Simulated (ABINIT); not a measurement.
Two runs on CdS (Greenockite).

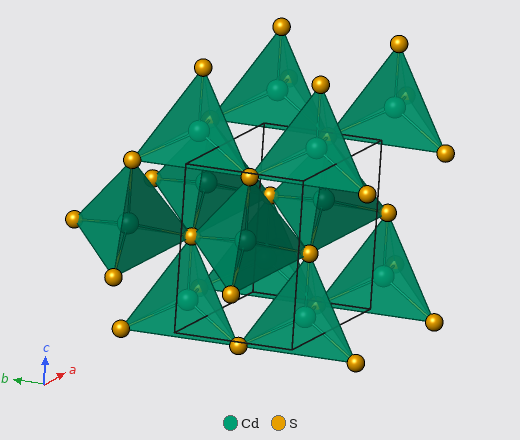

The structure (cadmium teal, sulfur orange). 2×2×1 cells are drawn. Some periodic images of atoms are drawn too.

The structure is hexagonal, space group P6_3mc (No. 186). Conventional cell: a = 4.137 Å, b = 4.137 Å, c = 6.714 Å, α = 90.00°, β = 90.00°, γ = 120.00°. Cd has 4 S at 2.52 to 2.53 Å nearest. Nearest to S lie 4 Cd at 2.52 to 2.53 Å. Farther neighbours and most contacts between anions are not listed.

```xyz
4
Lattice="4.1370 0.0000 0.0000 -2.0685 3.5827 0.0000 0.0000 0.0000 6.7144" Properties=species:S:1:pos:R:3 pbc="T T T"
Cd    2.0685    1.1942    0.0000
Cd    0.0000    2.3885    3.3572
S     2.0685    1.1942    2.5179
S     0.0000    2.3885    5.8751
```

The cell and positions come from the Crystallography Open Database and are kept as given unless a step says otherwise.

The first (ABINIT, G0W0 on PBE, norm-conserving files, 3×3×2 mesh, 83 bands, screening to 50.3 eV, Godby-Needs plasmon pole) moved the gap on the mesh from 1.20 eV to 2.03 eV.

Question: What gap does the second give (ABINIT, G0W0 on PBE, norm-conserving files, 3×3×2 mesh, 341 bands, screening to 157 eV, Godby-Needs plasmon pole)?

2.09 eV, that is +0.06 eV from the first. More bands and a higher cutoff deepen the correlation part, unequally for the two edges.

In the G0W0 run levels were corrected at 2 k points alone, so a gap called «on the mesh» is the least over those, and an edge elsewhere would be missed.

The 3×3×2 mesh is coarse for this cell, which bears on the long-range parts of exchange and screening.

Measured cost of this study's runs, whether or not they are used above (ABINIT, PBE, CdS, 4 atoms, cutoff 47 Ha), all on 4 MPI ranks of Arm Neoverse V1, shared host:

| run | k-mesh | bands | screening cutoff | frequencies | wall time |
| --- | --- | --- | --- | --- | --- |
| SCF | 3×3×4 | – | – | – | 53 s |
| states at fixed density | 3×3×2 | 531 | – | – | 21 min |
| screening | 3×3×2 | 83 | 1.9 Ha | plasmon pole | 26 s |
| G0W0 self-energy | 3×3×2 | 83 | 1.9 Ha | plasmon pole | 5.5 s |
| screening | 3×3×2 | 341 | 5.8 Ha | plasmon pole | 3.5 min |
| G0W0 self-energy | 3×3×2 | 341 | 5.8 Ha | plasmon pole | 55 s |

Each time is that of one step. Some steps read the files of earlier runs, which need not all be listed here.

[Paths, hosts, dates, memory and timing lines, banners, echoed tables and standing remarks are left out of the program output.]

[Logs are printed without paths, hosts, clocks, repeated set-up lines and the standing remarks that a program may print on its own settings, such as how far it seeks lower states.]

[Runs of the session that timed out or met a known fault of the program may be left out.]

[Hosts, paths, dates, database ids (printed as entryN), source tags and the programs' standing remarks are cut or masked in the printed files.]

[G0W0 gaps are taken among the corrected bands and points alone; a level outside them can change the order at an edge.]

[Where the unnamed code stands beside ABINIT at settings called matched, ABINIT's density can come from a denser mesh and the files from another edition; pairs whose starting gaps differed by over 0.03 eV were left out, so agreement reads better than it is.]
